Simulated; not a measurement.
# Single-point calculation of LaYMg$_{6}$

System: LaYMg$_{6}$ (8 atoms in the cell).
Method: DFT, PBEsol, plane waves, PAW, no spin polarisation.

The structure derives from a Materials Project entry.

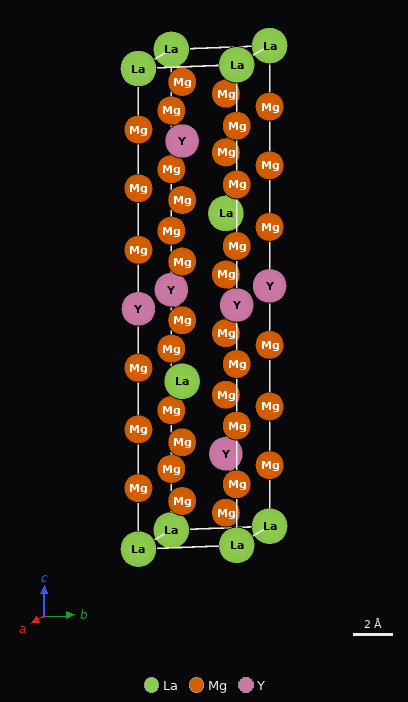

Fig. 1: The structure (spheres-only view of the cell 3 times as large as that of the calculation, set on its symmetry axes, seen slightly off an axis). An atom can appear more than once, as a periodic image.

Input file:
```yaml
crystal:
  lattice:
    - [2.5945901643, 1.4979873298, 8.4871116741]
    - [-2.5945901643, 1.4979873298, 8.4871116741]
    - [0.0, -2.9959746596, 8.4871116741]
  atoms:
    - { symbol: La, position: [0.0, 0.0, 0.0] }
    - { symbol: Mg, position: [0.3772822495, 0.3772822495, 0.3772822495] }
    - { symbol: Mg, position: [0.8730213926, 0.8730213926, 0.8730213926] }
    - { symbol: Mg, position: [0.1269786074, 0.1269786074, 0.1269786074] }
    - { symbol: Mg, position: [0.6227177505, 0.6227177505, 0.6227177505] }
    - { symbol: Mg, position: [0.7508196353, 0.7508196353, 0.7508196353] }
    - { symbol: Mg, position: [0.2491803647, 0.2491803647, 0.2491803647] }
    - { symbol: "Y", position: [0.5, 0.5, 0.5] }
basis:
  ecutwfc: 420
kpoints:
  mp_grid: { grid: [9, 9, 9] }
hamiltonian:
  xc: pbesol
scf:
  occupations: { method: gaussian, width: 0.05 }
  mixing: { preconditioner: kerker_dos }
output:
  forces: true
  eigenvalues: true
  stress: true
```

Machine: 8 threads of Arm Neoverse V2, 24 GiB of memory available, shared host.

Command:
```bash
dft run input.yaml --threads 8 --pin off --max-ram 14336MiB --backend cpu --events-out ev --progress --plain --runs-dir out
```

The program's output:
```
basis.fft_grid_basis auto: the FFT boxes are laid along the combinations [[1, 0, -1], [0, 1, -1], [0, 0, 1]] of the cell's own vectors, 5.189, 5.189 and 9.000 Å long. The dense box has 36×36×64 points. Along the cell's own vectors, as sized, it would have 64×64×64, 3.16 times as many. Of the 12 symmetry operations that the crystal satisfies within crystal.symmetry.tolerance (time reversal apart; of a slab, those that keep its plane) the dense box along the cell's own vectors carries 12, and the one as laid loses 8 of those. basis.fft_grid_basis: typed keeps the cell's own vectors: state it where this run's energies or levels are differenced outside the engine with another run's, or held beside a run that keeps those vectors.
Engine: dft, aarch64-unknown-linux-gnu
Pseudopotentials: kind: paw
Pseudopotential: La, paw, valence charge 11, recommended cutoff 420 eV (normal), La.paw
Pseudopotential: Mg, paw, valence charge 10, recommended cutoff 420 eV (normal), Mg.paw
Pseudopotential: Y, paw, valence charge 11, recommended cutoff 420 eV (normal), Y.paw
Functional definition: PBEsol
  exchange = pbesol_x
  correlation = pbesol_c
Crystal: 8 atoms, lattice volume = 197.919 Å³
Basis set: ecut = 420 eV, 3851 PW (Γ), FFT grids on a1−a3, a2−a3, a3, exchange–correlation on 72×72×128 points (8 copies of the dense FFT grid, shifted against one another)
Bands: 50, of which v1, the nominal top of the filled ones, is band 41 counted from 1 (40 counted from 0)
Symmetry: 12 space group operations
Space group: R-3m (ITA 166), of the structure as read, at distance tolerance 5.8e-5 Å
k-points: 85 of 729
Non-local potential: La, projectors of the file, l = 0: 3, l = 1: 2, l = 2: 2, l = 3: 3
Non-local potential: Mg, projectors of the file, l = 0: 3, l = 1: 2, l = 2: 1
Non-local potential: Y, projectors of the file, l = 0: 3, l = 1: 2, l = 2: 2, l = 3: 1
PAW form: soft (Blöchl's): semilocal exchange-correlation on the pseudo side does not see the compensation charge
PAW frozen core: La, regenerated for the run's functional, and the local potential with it (the file was generated under x = pbe(κ = 0.804, μ = 0.2195149727645171), c = pbe(β = 0.06672455060314922))
PAW frozen core: Mg, regenerated for the run's functional, and the local potential with it (the file was generated under x = pbe(κ = 0.804, μ = 0.2195149727645171), c = pbe(β = 0.06672455060314922))
PAW frozen core: Y, regenerated for the run's functional, and the local potential with it (the file was generated under x = pbe(κ = 0.804, μ = 0.2195149727645171), c = pbe(β = 0.06672455060314922))
PAW one-centre angular grid: La, 590 points (default); XC on 64 Gauss nodes
PAW one-centre angular grid: Mg, 110 points (default); XC on 64 Gauss nodes
PAW one-centre angular grid: Y, 590 points (default); XC on 64 Gauss nodes
Initial density: superposition of atomic densities (neutral atoms: chi_scale 0, normalization atom), corrected by the library's trained network
Initial wavefunctions: pseudopotential atomic-orbital guess
Functional: x = pbesol(κ = 0.804, μ = 0.12345679012345678), c = pbesol(β = 0.046)
SCF iter   1: F=—  HF=-21429.521036 eV  |F-HF|=—  |Δ(HF+E_count)|=         —  Δρ=2.68e-3  dr2=8.30e-2  ethr=1.77e-3  ⟨swp⟩=7.0  Hψ=16346  notcnv=0
SCF iter   2: F=—  HF=-21429.512143 eV  |F-HF|=—  |Δ(HF+E_count)|=   8.89e-3  Δρ=1.22e-3  dr2=1.82e-2  ethr=1.01e-4  ⟨swp⟩=1.9  Hψ=5619  notcnv=0  defer=9
SCF iter   3: F=—  HF=-21429.510003 eV  |F-HF|=—  |Δ(HF+E_count)|=   2.14e-3  Δρ=2.88e-4  dr2=8.13e-4  ethr=2.21e-5  ⟨swp⟩=2.2  Hψ=4810  notcnv=0  defer=9
SCF iter   4: F=—  HF=-21429.509850 eV  |F-HF|=—  |Δ(HF+E_count)|=   1.53e-4  Δρ=7.17e-5  dr2=5.55e-5  ethr=9.91e-7  ⟨swp⟩=2.0  Hψ=5168  notcnv=0  defer=9
SCF iter   5: F=—  HF=-21429.509775 eV  |F-HF|=—  |Δ(HF+E_count)|=   7.49e-5  Δρ=3.28e-5  dr2=1.45e-5  ethr=6.77e-8  ⟨swp⟩=2.0  Hψ=5394  notcnv=0  defer=179
SCF iter   6: F=—  HF=-21429.509774 eV  |F-HF|=—  |Δ(HF+E_count)|=   1.26e-6  Δρ=1.14e-5  dr2=1.66e-6  ethr=1.77e-8  ⟨swp⟩=2.0  Hψ=4478  notcnv=0  defer=218
SCF iter   7: F=-21429.509774 eV  HF=-21429.509774 eV  |F-HF|=1.79e-8  |Δ(HF+E_count)|=   1.55e-7  Δρ=1.91e-6  dr2=2.35e-8  ethr=1.22e-10  ⟨swp⟩=9.8  Hψ=19472  notcnv=0
SCF 1 converged in 7 iterations: F = -21429.509774 eV  dr2 = 2.35e-8
  greatest PAW one-centre occupation: 1.000 electrons in one spin orbital (limit 2), on the Mg atom at site 4 (counted from 0), in its partial waves of l = 0
SCF converged after 7 iterations
Free energy (F): -21429.509774 eV
Harris-Foulkes:  -21429.509774 eV  (|F-HF|=1.79e-8)
Internal energy: -21429.502869 eV  (E = F + TS)
E sigma→0 (E₀):  -21429.506321 eV
Entropy (-TS):   -0.006905 eV (-0.863 meV/atom)
Fermi energy:    7.456832 eV
--- Per-component energies (eV) ---
  E_band       = -2237.131111
  E_kinetic    = 949.027123
  E_local      = -10603.573777  (includes V_loc(G=0)·N_el)
  E_nonlocal   = 725.955933
  E_hartree    = 3767.543974
  E_xc         = -479.950270
  E_vxc        = -565.721304  (∫ρ·V_xc dr)
  E_paw        = -9788.193070  (= ΣΔE_a)
  E_vpaw       = -277.906827  (= ΣTr[D̂ρ^β])
  E_aug_tail   = -0.000010  (compensation charges beyond the density's cutoff)
  E_ewald      = -6000.984227
  E_core_change = 0.671456  (= ΣΔE_core)
  E_smearing   = -0.006905  (= −TS)
  E_closure    = -0.000000  (closes the sum)
  Σ components = -21429.509774   (vs F -21429.509774, Δ=0.00e0)
--- Forces (eV/Å), atoms counted from 1 ---
  atom   1  La     0.00000000     0.00000000     0.00000000
  atom   2  Mg    -0.00000000    -0.00000000    -0.00426534
  atom   3  Mg    -0.00000000     0.00000000    -0.00340470
  atom   4  Mg     0.00000000    -0.00000000     0.00340470
  atom   5  Mg     0.00000000     0.00000000     0.00426534
  atom   6  Mg     0.00000000     0.00000000     0.00013797
  atom   7  Mg    -0.00000000    -0.00000000    -0.00013797
  atom   8  Y     -0.00000000     0.00000000    -0.00000000
  max |Σ_I F_I| component: 4.63e-18 eV/Å
--- Stress (GPa, compression-positive) ---
        0.008864       0.000000       0.000000
        0.000000       0.008864      -0.000000
        0.000000      -0.000000      -0.003615
  P = ⅓ Tr σ = 0.0047 GPa (0.047 kbar)
--- Band table (eV; the first three rows and the last of 85) ---
  k-point 0: bands = ["-67.8006", "-67.8006", "-67.7781", "-67.7780", "-67.7484", "-67.7482", "-35.3655", "-34.7429", "-34.7429", "-34.7423", "-34.7423", "-34.7413", "-34.7409", "-34.7241", "-34.7241", "-34.7234", "-34.7234", "-34.7159", "-34.7150", "-34.6983", "-34.6968", "-34.6882", "-34.6882", "-34.6867", "-34.6867", "-25.3727", "-15.4130", "-15.4130", "-15.4115", "-9.1561", "-9.1094", "-9.1094", "1.3364", "3.4816", "3.6289", "6.5162", "6.5162", "6.6945", "6.7176", "6.7176", "8.2630", "8.2630", "8.3071", "8.5851", "8.6500", "8.6500", "8.6658", "8.9492", "8.9492", "8.9699"]
  k-point 1: bands = ["-67.8006", "-67.8006", "-67.7781", "-67.7780", "-67.7484", "-67.7482", "-35.3655", "-34.7430", "-34.7428", "-34.7424", "-34.7422", "-34.7414", "-34.7410", "-34.7241", "-34.7240", "-34.7235", "-34.7233", "-34.7158", "-34.7149", "-34.6982", "-34.6968", "-34.6882", "-34.6882", "-34.6867", "-34.6867", "-25.3724", "-15.4142", "-15.4133", "-15.4113", "-9.1548", "-9.1178", "-9.1112", "1.4481", "3.4982", "3.7818", "6.1597", "6.4519", "6.5835", "6.7047", "6.7215", "7.7940", "8.0344", "8.2264", "8.4927", "8.5875", "8.7372", "8.9134", "8.9189", "8.9557", "9.1463"]
  k-point 2: bands = ["-67.8006", "-67.8006", "-67.7781", "-67.7780", "-67.7484", "-67.7482", "-35.3657", "-34.7432", "-34.7427", "-34.7426", "-34.7422", "-34.7414", "-34.7411", "-34.7243", "-34.7238", "-34.7237", "-34.7231", "-34.7156", "-34.7149", "-34.6981", "-34.6969", "-34.6883", "-34.6881", "-34.6866", "-34.6865", "-25.3716", "-15.4173", "-15.4140", "-15.4109", "-9.1516", "-9.1390", "-9.1160", "1.7752", "3.6197", "4.1535", "5.4418", "5.9135", "6.6479", "6.6674", "6.7572", "7.2330", "7.4284", "8.2467", "8.3005", "8.7594", "8.9255", "9.0664", "9.0696", "9.1210", "9.2431"]
  k-point 84: bands = ["-67.8006", "-67.8006", "-67.7781", "-67.7780", "-67.7484", "-67.7482", "-35.3655", "-34.7428", "-34.7427", "-34.7425", "-34.7425", "-34.7413", "-34.7412", "-34.7241", "-34.7240", "-34.7236", "-34.7234", "-34.7161", "-34.7143", "-34.6983", "-34.6969", "-34.6882", "-34.6882", "-34.6867", "-34.6867", "-25.3724", "-15.4142", "-15.4133", "-15.4113", "-9.1552", "-9.1178", "-9.1113", "1.9045", "2.2245", "5.3766", "5.6109", "6.2701", "6.5748", "6.6675", "6.9552", "7.3200", "7.4315", "8.2141", "8.3082", "8.5304", "8.9559", "9.0294", "9.1047", "9.1201", "9.2586"]
```

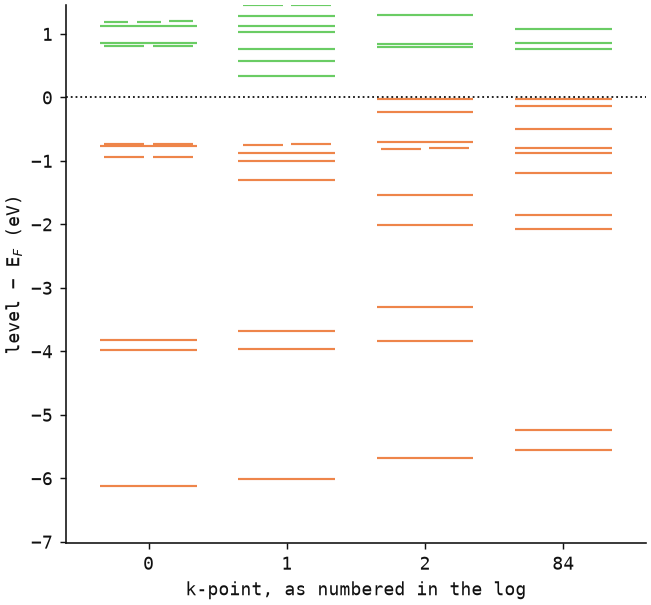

Fig. 2: Kohn–Sham levels near the Fermi level (dotted) at the few k-points that the log prints; levels within 0.02 eV of each other stand side by side. The system is metallic on the full mesh.

Key numbers:

| quantity | value |
| --- | --- |
| outcome | converged |
| space group (tolerance 0.01 Å) | R-3m (166) |
| electrons treated | 82 |
| free energy | −21429.5098 eV |
| Fermi energy | 7.457 eV |
| gap on the k-point mesh | none (metallic) |
| pressure | 0.00 GPa |
| largest force (length of the vector) | 0.004 eV/Å |
| wall time | 5.2 s (CPU time 36 s) |
| peak memory | 1.1 GiB |

Remarks:

Settings chosen away from the usual ones: scf.mixing.preconditioner set to kerker_dos.
